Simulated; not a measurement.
# Which axis? Three views of Al₃Pd₂

Al₃Pd₂ (space group P3̄m1, No. 164); a = 4.207 Å and c = 5.146 Å. This is the relaxed structure, by PBEsol.

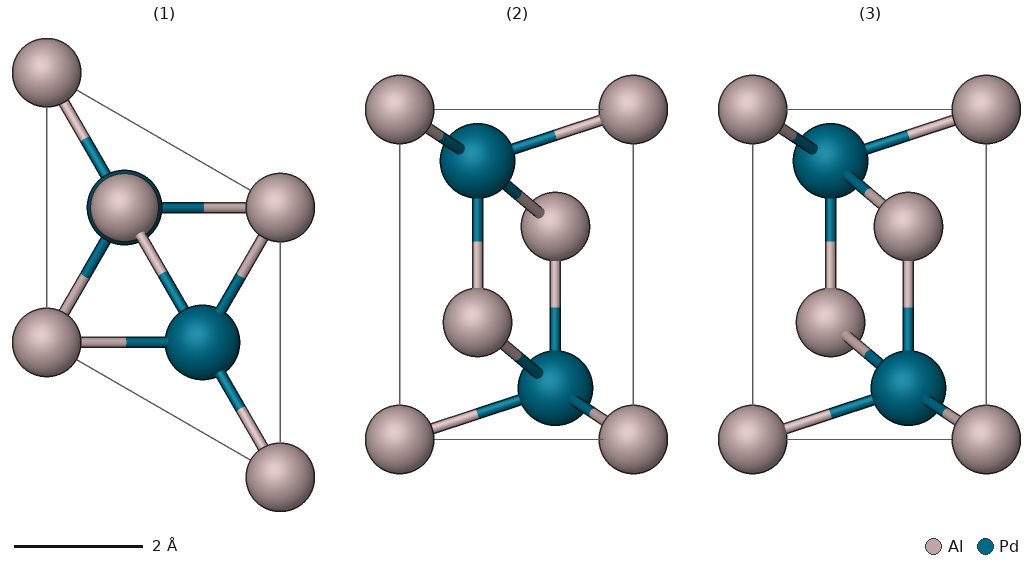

## Exercises

1. Which panel looks down c?

## Answers

1. Panel (1). Down c the outline of a hexagonal cell is a rhombus with angles of 60° and 120°, 4.21 Å on a side. The other two show rectangles of 3.64 by 5.15 Å, since a and b make an angle of 120° and so one of them is seen foreshortened.

Atoms that lie behind one another merge in such a view: the 12 balls drawn show at 8 places down a, 8 places down b and 6 places down c.

Whether Al₃Pd₂ takes this structure at room conditions isn't tested here.

Run time: 19 s on 1 thread of Intel Xeon 6975P-C (Granite Rapids), shared host (cell relaxation, PBEsol, Al3Pd2, 5 atoms, k-mesh 11×11×8, cutoff 420 eV).
